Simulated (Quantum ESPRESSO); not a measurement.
# YCo2Ge2: which magnetic order is lowest

A self-consistent run ends on one state, which hangs on the start. Several orders of YCo2Ge2 are started in Quantum ESPRESSO and their energies compared.

Calculated with Quantum ESPRESSO 7.5; PBE; plane waves with GBRV 1.5 PBE potentials, no spin-orbit coupling.

### 1. The structure

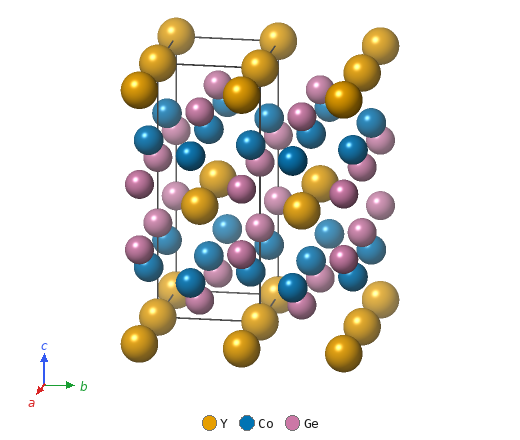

The starting structure, seen slightly off an axis (yttrium orange, cobalt blue, germanium pink). 2×2×1 cells are drawn. This picture shows the conventional cell, with its axes. Some periodic images of atoms are drawn too.

The cell comes from Materials Project 2023-11-01, a database of computed structures, and need not be the stable phase.

### 2. Run 1 (ferro ++)

The signs are those of the starting moments on the seeded atoms, the atoms that are given a moment.

Contents of pw.in:

```
&CONTROL
  calculation = 'scf'
  prefix = 'pwscf'
  outdir = './tmp'
  pseudo_dir = './pseudo'
  disk_io = 'nowf'
/
&SYSTEM
  ibrav = 0
  celldm(1) = 8
  nat = 5
  ntyp = 3
  ecutwfc = 40
  ecutrho = 280
  nbnd = 49
  occupations = 'smearing'
  smearing = 'fd'
  degauss = 0.00367493
  nspin = 2
  starting_magnetization(1) = 0
  starting_magnetization(2) = 0.1176
  starting_magnetization(3) = 0
/
&ELECTRONS
  conv_thr = 1d-08
  electron_maxstep = 150
  mixing_beta = 0.3
/
ATOMIC_SPECIES
Y      88.9058 y_pbe_v1.4.uspp.F.UPF
Co     58.9332 co_pbe_v1.2.uspp.F.UPF
Ge     72.6300 ge_pbe_v1.4.uspp.F.UPF
CELL_PARAMETERS alat
  -0.4688882946728    0.4688882946728    1.1881653008585
   0.4688882946728   -0.4688882946728    1.1881653008585
   0.4688882946728    0.4688882946728   -1.1881653008585
ATOMIC_POSITIONS crystal
Y       0.0000000000    0.0000000000    0.0000000000
Co      0.7500000000    0.2500000000    0.5000000000
Co      0.2500000000    0.7500000000    0.5000000000
Ge      0.6288805400    0.6288805400    0.0000000000
Ge      0.3711194600    0.3711194600    0.0000000000
K_POINTS automatic
12 12 12 0 0 0
```

Started as:

```
$ OMP_NUM_THREADS=1 mpirun -n 4 pw.x -nk 4 -in pw.in > pw.out
```

What it wrote:

```text
Program PWSCF v.7.5 starts

     Message from routine setup:
     using ibrav=0 with symmetry is DISCOURAGED, use correct ibrav instead

     K-points division:     npool     =       4
     Subspace diagonalization in iterative solution of the eigenvalue problem:

     G-vector sticks info
     --------------------
     sticks:   dense  smooth     PW     G-vecs:    dense   smooth      PW
     Sum        2239    1283    455                42255    18291    3887

     Using Slab Decomposition

     bravais-lattice index     =            0
     lattice parameter (alat)  =       8.0000  a.u.
     unit-cell volume          =     534.9899 (a.u.)^3
     number of atoms/cell      =            5
     number of atomic types    =            3
     number of electrons       =        73.00
     number of Kohn-Sham states=           49
     kinetic-energy cutoff     =      40.0000  Ry
     charge density cutoff     =     280.0000  Ry
     scf convergence threshold =      1.0E-08
     mixing beta               =       0.3000
     number of iterations used =            8  plain     mixing
     Exchange-correlation=  SLA  PW   PBX  PBC
                           (   1   4   3   4   0   0   0)

     celldm(1)=   8.000000  celldm(2)=   0.000000  celldm(3)=   0.000000
     celldm(4)=   0.000000  celldm(5)=   0.000000  celldm(6)=   0.000000

     crystal axes: (cart. coord. in units of alat)
               a(1) = (  -0.468888   0.468888   1.188165 )
               a(2) = (   0.468888  -0.468888   1.188165 )
               a(3) = (   0.468888   0.468888  -1.188165 )

     reciprocal axes: (cart. coord. in units 2 pi/alat)
               b(1) = (  0.000000  1.066352  0.420817 )
               b(2) = (  1.066352  0.000000  0.420817 )
               b(3) = (  1.066352  1.066352  0.000000 )

     PseudoPot. # 1 for Y  read from file:
     y_pbe_v1.4.uspp.F.UPF
     Pseudo is Ultrasoft + core correction, Zval = 11.0
     Generated by new atomic code, or converted to UPF format
     Using radial grid of  885 points,  6 beta functions with:
                l(1) =   0
                l(2) =   0
                l(3) =   1
                l(4) =   1
                l(5) =   2
                l(6) =   2
     Q(r) pseudized with  8 coefficients,  rinner =    1.200   1.200   1.200
                                                       1.200   1.200

     PseudoPot. # 2 for Co read from file:
     co_pbe_v1.2.uspp.F.UPF
     Pseudo is Ultrasoft + core correction, Zval = 17.0
     Generated by new atomic code, or converted to UPF format
     Using radial grid of  863 points,  6 beta functions with:
                l(1) =   0
                l(2) =   0
                l(3) =   1
                l(4) =   1
                l(5) =   2
                l(6) =   2
     Q(r) pseudized with  8 coefficients,  rinner =    1.200   1.200   1.200
                                                       1.200   1.200

     PseudoPot. # 3 for Ge read from file:
     ge_pbe_v1.4.uspp.F.UPF
     Pseudo is Ultrasoft + core correction, Zval = 14.0
     Generated by new atomic code, or converted to UPF format
     Using radial grid of  873 points,  6 beta functions with:
                l(1) =   0
                l(2) =   0
                l(3) =   1
                l(4) =   1
                l(5) =   2
                l(6) =   2
     Q(r) pseudized with  8 coefficients,  rinner =    1.400   1.400   1.400
                                                       1.400   1.400

     atomic species   valence    mass     pseudopotential
     Y                11.00    88.90580     Y ( 1.00)
     Co               17.00    58.93320     Co( 1.00)
     Ge               14.00    72.63000     Ge( 1.00)

     Starting magnetic structure
     atomic species   magnetization
     Y               0.000
     Co              0.118
     Ge              0.000

     16 Sym. Ops., with inversion, found

   Cartesian axes

     site n.     atom                  positions (alat units)
         1        Y      tau(   1) = (   0.0000000   0.0000000   0.0000000  )
         2        Co     tau(   2) = (   0.0000000   0.4688883   0.5940827  )
         3        Co     tau(   3) = (   0.4688883   0.0000000   0.5940827  )
         4        Ge     tau(   4) = (  -0.0000000   0.0000000   1.4944281  )
         5        Ge     tau(   5) = (   0.0000000   0.0000000   0.8819025  )

     number of k points=   163  Fermi-Dirac smearing, width (Ry)=  0.0037

     Number of k-points >= 100: set verbosity='high' to print them.

     Dense  grid:    42255 G-vectors     FFT dimensions: (  60,  60,  60)

     Smooth grid:    18291 G-vectors     FFT dimensions: (  45,  45,  45)

     Check: negative core charge=   -0.000020
     Generating pointlists ...
     new r_m :   0.3013 (alat units)  2.4104 (a.u.) for type    1
     new r_m :   0.2269 (alat units)  1.8156 (a.u.) for type    2
     new r_m :   0.2269 (alat units)  1.8156 (a.u.) for type    3

     Initial potential from superposition of free atoms

     starting charge      70.9938, renormalised to      73.0000
     Starting wfcs are   57 randomized atomic wfcs

     Self-consistent Calculation

     iteration #  1     ecut=    40.00 Ry     beta= 0.30
     Davidson diagonalization with overlap
     ethr =  1.00E-02,  avg # of iterations =  3.1

     total energy              =   -1115.41609810 Ry
     estimated scf accuracy    <       6.53438599 Ry

     total magnetization       =     2.79 Bohr mag/cell
     absolute magnetization    =     3.33 Bohr mag/cell

     iteration #  2     ecut=    40.00 Ry     beta= 0.30
     Davidson diagonalization with overlap
     ethr =  8.95E-03,  avg # of iterations =  2.1

     total energy              =   -1116.39299391 Ry
     estimated scf accuracy    <      12.62657472 Ry

     total magnetization       =     0.30 Bohr mag/cell
     absolute magnetization    =     0.48 Bohr mag/cell

     iteration #  3     ecut=    40.00 Ry     beta= 0.30
     Davidson diagonalization with overlap
     ethr =  8.95E-03,  avg # of iterations =  1.4

     total energy              =   -1117.23729236 Ry
     estimated scf accuracy    <       0.23018868 Ry

     total magnetization       =     1.75 Bohr mag/cell
     absolute magnetization    =     2.18 Bohr mag/cell

     [... further iterations left out ...]

     iteration # 20     ecut=    40.00 Ry     beta= 0.30
     Davidson diagonalization with overlap
     ethr =  2.58E-08,  avg # of iterations =  2.9

     total energy              =   -1117.31382330 Ry
     estimated scf accuracy    <       0.00000121 Ry

     total magnetization       =     0.02 Bohr mag/cell
     absolute magnetization    =     0.02 Bohr mag/cell

     iteration # 21     ecut=    40.00 Ry     beta= 0.30
     Davidson diagonalization with overlap
     ethr =  1.65E-09,  avg # of iterations =  3.0

     total energy              =   -1117.31382511 Ry
     estimated scf accuracy    <       0.00000043 Ry

     total magnetization       =     0.01 Bohr mag/cell
     absolute magnetization    =     0.01 Bohr mag/cell

     iteration # 22     ecut=    40.00 Ry     beta= 0.30
     Davidson diagonalization with overlap
     ethr =  5.92E-10,  avg # of iterations =  1.5

     total energy              =   -1117.31382377 Ry
     estimated scf accuracy    <       0.00000023 Ry

     total magnetization       =     0.01 Bohr mag/cell
     absolute magnetization    =     0.01 Bohr mag/cell

     iteration # 23     ecut=    40.00 Ry     beta= 0.30
     Davidson diagonalization with overlap
     ethr =  3.15E-10,  avg # of iterations =  3.5

     Magnetic moment per site  (integrated on atomic sphere of radius R)
     atom   1 (R=0.301)  charge=  8.8861  magn=  0.0000
     atom   2 (R=0.227)  charge= 15.2998  magn= -0.0003
     atom   3 (R=0.227)  charge= 15.2998  magn= -0.0003
     atom   4 (R=0.227)  charge= 11.6190  magn=  0.0000
     atom   5 (R=0.227)  charge= 11.6190  magn=  0.0000

     End of self-consistent calculation

     Number of k-points >= 100: set verbosity='high' to print the bands.

     the Fermi energy is    14.4048 ev

!    total energy              =   -1117.31382551 Ry
     estimated scf accuracy    <          8.0E-09 Ry
     smearing contrib. (-TS)   =      -0.00198792 Ry
     internal energy E=F+TS    =   -1117.31183760 Ry

     The total energy is F=E-TS. E is the sum of the following terms:
     one-electron contribution =    -696.32462530 Ry
     hartree contribution      =     402.59697743 Ry
     xc contribution           =    -209.67833065 Ry
     ewald contribution        =    -613.90585908 Ry

     total magnetization       =    -0.00 Bohr mag/cell
     absolute magnetization    =     0.00 Bohr mag/cell

     convergence has been achieved in  23 iterations

=------------------------------------------------------------------------------=
   JOB DONE.
=------------------------------------------------------------------------------=
```

It took 8.8 min on 4 MPI ranks of Arm Neoverse V2, shared host; peak memory 1.1 GiB.

Spin moment in the atom's sphere by atom:

```
atom  spin moment in the atom's sphere (μB)
  Y1                                 0.0000
 Co2                                -0.0003
 Co3                                -0.0003
 Ge4                                 0.0000
 Ge5                                 0.0000
```

This step gave:

```yaml
smearing_term_ts: 0.02705 eV
magnetization: 0 μB
absolute_magnetization: 0 μB
final_state: non-magnetic
```

### 3. Start 2: antiferro +−

pw.in, as its differences from that of step 2:

```diff
@@ -11,6 +11,6 @@
   nat = 5
-  ntyp = 3
+  ntyp = 4
   ecutwfc = 40
   ecutrho = 280
-  nbnd = 49
+  nbnd = 47
   occupations = 'smearing'
@@ -21,3 +21,4 @@
   starting_magnetization(2) = 0.1176
-  starting_magnetization(3) = 0
+  starting_magnetization(3) = -0.1176
+  starting_magnetization(4) = 0
 /
@@ -30,3 +31,4 @@
 Y      88.9058 y_pbe_v1.4.uspp.F.UPF
-Co     58.9332 co_pbe_v1.2.uspp.F.UPF
+Co1    58.9332 co_pbe_v1.2.uspp.F.UPF
+Co2    58.9332 co_pbe_v1.2.uspp.F.UPF
 Ge     72.6300 ge_pbe_v1.4.uspp.F.UPF
@@ -38,4 +40,4 @@
 Y       0.0000000000    0.0000000000    0.0000000000
-Co      0.7500000000    0.2500000000    0.5000000000
-Co      0.2500000000    0.7500000000    0.5000000000
+Co1     0.7500000000    0.2500000000    0.5000000000
+Co2     0.2500000000    0.7500000000    0.5000000000
 Ge      0.6288805400    0.6288805400    0.0000000000
```

What it wrote:

```text
[banner, memory and clock lines left out]
Program PWSCF v.7.5 starts

     Message from routine setup:
     using ibrav=0 with symmetry is DISCOURAGED, use correct ibrav instead

     bravais-lattice index     =            0
     lattice parameter (alat)  =       8.0000  a.u.
     unit-cell volume          =     534.9899 (a.u.)^3
     number of atoms/cell      =            5
     number of atomic types    =            4
     number of electrons       =        73.00
     number of Kohn-Sham states=           47
     kinetic-energy cutoff     =      40.0000  Ry
     charge density cutoff     =     280.0000  Ry
     scf convergence threshold =      1.0E-08
     mixing beta               =       0.3000
     number of iterations used =            8  plain     mixing
     Exchange-correlation=  SLA  PW   PBX  PBC
                           (   1   4   3   4   0   0   0)

     celldm(1)=   8.000000  celldm(2)=   0.000000  celldm(3)=   0.000000
     celldm(4)=   0.000000  celldm(5)=   0.000000  celldm(6)=   0.000000

     crystal axes: (cart. coord. in units of alat)
               a(1) = (  -0.468888   0.468888   1.188165 )
               a(2) = (   0.468888  -0.468888   1.188165 )
               a(3) = (   0.468888   0.468888  -1.188165 )

     reciprocal axes: (cart. coord. in units 2 pi/alat)
               b(1) = (  0.000000  1.066352  0.420817 )
               b(2) = (  1.066352  0.000000  0.420817 )
               b(3) = (  1.066352  1.066352  0.000000 )

     PseudoPot. # 1 for Y  read from file:
     y_pbe_v1.4.uspp.F.UPF
     Pseudo is Ultrasoft + core correction, Zval = 11.0

     PseudoPot. # 2 for Co read from file:
     co_pbe_v1.2.uspp.F.UPF
     Pseudo is Ultrasoft + core correction, Zval = 17.0

     PseudoPot. # 3 for Co read from file:
     co_pbe_v1.2.uspp.F.UPF
     Pseudo is Ultrasoft + core correction, Zval = 17.0

     PseudoPot. # 4 for Ge read from file:
     ge_pbe_v1.4.uspp.F.UPF
     Pseudo is Ultrasoft + core correction, Zval = 14.0

     atomic species   valence    mass     pseudopotential
     Y                11.00    88.90580     Y ( 1.00)
     Co1              17.00    58.93320     Co( 1.00)
     Co2              17.00    58.93320     Co( 1.00)
     Ge               14.00    72.63000     Ge( 1.00)

     Starting magnetic structure
     atomic species   magnetization
     Y               0.000
     Co1             0.118
     Co2            -0.118
     Ge              0.000

      8 Sym. Ops. (no inversion) found

   Cartesian axes

     site n.     atom                  positions (alat units)
         1        Y      tau(   1) = (   0.0000000   0.0000000   0.0000000  )
         2        Co1    tau(   2) = (   0.0000000   0.4688883   0.5940827  )
         3        Co2    tau(   3) = (   0.4688883   0.0000000   0.5940827  )
         4        Ge     tau(   4) = (  -0.0000000   0.0000000   1.4944281  )
         5        Ge     tau(   5) = (   0.0000000   0.0000000   0.8819025  )

     number of k points=   163  Fermi-Dirac smearing, width (Ry)=  0.0037

     Number of k-points >= 100: set verbosity='high' to print them.

     Dense  grid:    42255 G-vectors     FFT dimensions: (  60,  60,  60)

     Smooth grid:    18291 G-vectors     FFT dimensions: (  45,  45,  45)

     Check: negative core charge=   -0.000020
     Generating pointlists ...
     new r_m :   0.3013 (alat units)  2.4104 (a.u.) for type    1
     new r_m :   0.2269 (alat units)  1.8156 (a.u.) for type    2
     new r_m :   0.2269 (alat units)  1.8156 (a.u.) for type    3
     new r_m :   0.2269 (alat units)  1.8156 (a.u.) for type    4

     Initial potential from superposition of free atoms

     starting charge      70.9938, renormalised to      73.0000
     Starting wfcs are   57 randomized atomic wfcs

     Self-consistent Calculation

     iteration #  1     ecut=    40.00 Ry     beta= 0.30
     Davidson diagonalization with overlap
     ethr =  1.00E-02,  avg # of iterations =  2.1

     total energy              =   -1115.53457697 Ry
     estimated scf accuracy    <       6.33186256 Ry

     total magnetization       =    -0.00 Bohr mag/cell
     absolute magnetization    =     2.73 Bohr mag/cell

     iteration #  2     ecut=    40.00 Ry     beta= 0.30
     Davidson diagonalization with overlap
     ethr =  8.67E-03,  avg # of iterations =  2.3

     total energy              =   -1116.41684318 Ry
     estimated scf accuracy    <      11.87671154 Ry

     total magnetization       =     0.00 Bohr mag/cell
     absolute magnetization    =     0.48 Bohr mag/cell

     [... further iterations left out ...]

     iteration # 18     ecut=    40.00 Ry     beta= 0.30
     Davidson diagonalization with overlap
     ethr =  1.19E-10,  avg # of iterations =  2.0

     total energy              =   -1117.31382550 Ry
     estimated scf accuracy    <       0.00000016 Ry

     total magnetization       =    -0.00 Bohr mag/cell
     absolute magnetization    =     0.00 Bohr mag/cell

     iteration # 19     ecut=    40.00 Ry     beta= 0.30
     Davidson diagonalization with overlap
     ethr =  1.19E-10,  avg # of iterations =  1.7

     Magnetic moment per site  (integrated on atomic sphere of radius R)
     atom   1 (R=0.301)  charge=  8.8861  magn=  0.0000
     atom   2 (R=0.227)  charge= 15.2998  magn= -0.0001
     atom   3 (R=0.227)  charge= 15.2998  magn= -0.0001
     atom   4 (R=0.227)  charge= 11.6190  magn=  0.0000
     atom   5 (R=0.227)  charge= 11.6190  magn=  0.0000

     End of self-consistent calculation

     Number of k-points >= 100: set verbosity='high' to print the bands.

     the Fermi energy is    14.4048 ev

!    total energy              =   -1117.31382552 Ry
     estimated scf accuracy    <          8.6E-10 Ry
     smearing contrib. (-TS)   =      -0.00198789 Ry
     internal energy E=F+TS    =   -1117.31183762 Ry

     The total energy is F=E-TS. E is the sum of the following terms:
     one-electron contribution =    -696.32436801 Ry
     hartree contribution      =     402.59670255 Ry
     xc contribution           =    -209.67831308 Ry
     ewald contribution        =    -613.90585908 Ry

     total magnetization       =    -0.00 Bohr mag/cell
     absolute magnetization    =     0.00 Bohr mag/cell

     convergence has been achieved in  19 iterations
```

Wall time 7.1 min (4 MPI ranks); peak memory 1.1 GiB.

Spin moment in the atom's sphere by atom:

```
atom  spin moment in the atom's sphere (μB)
  Y1                                 0.0000
 Co2                                -0.0001
 Co3                                -0.0001
 Ge4                                 0.0000
 Ge5                                 0.0000
```

Read from the output:

| Property | Result |
| --- | --- |
| smearing term TS | 0.02705 eV |
| magnetization | 0 μB |
| absolute magnetization | 0 μB |
| final state | non-magnetic |

(Continued in part 2 of 2.)

[Logs and program files are shortened in this print: banners, set-up blocks, solver, clock and traceback lines can be left out without a mark of their own.]

[Logs are printed without paths, hosts, clocks, repeated set-up lines and the standing remarks that a program may print on its own settings, such as how far it seeks lower states.]

[Hosts, paths, dates, database ids (printed as entryN), source tags and the programs' standing remarks are cut or masked in the printed files.]

[Where a cell is said to come from a database of computed structures, the database is the Materials Project.]
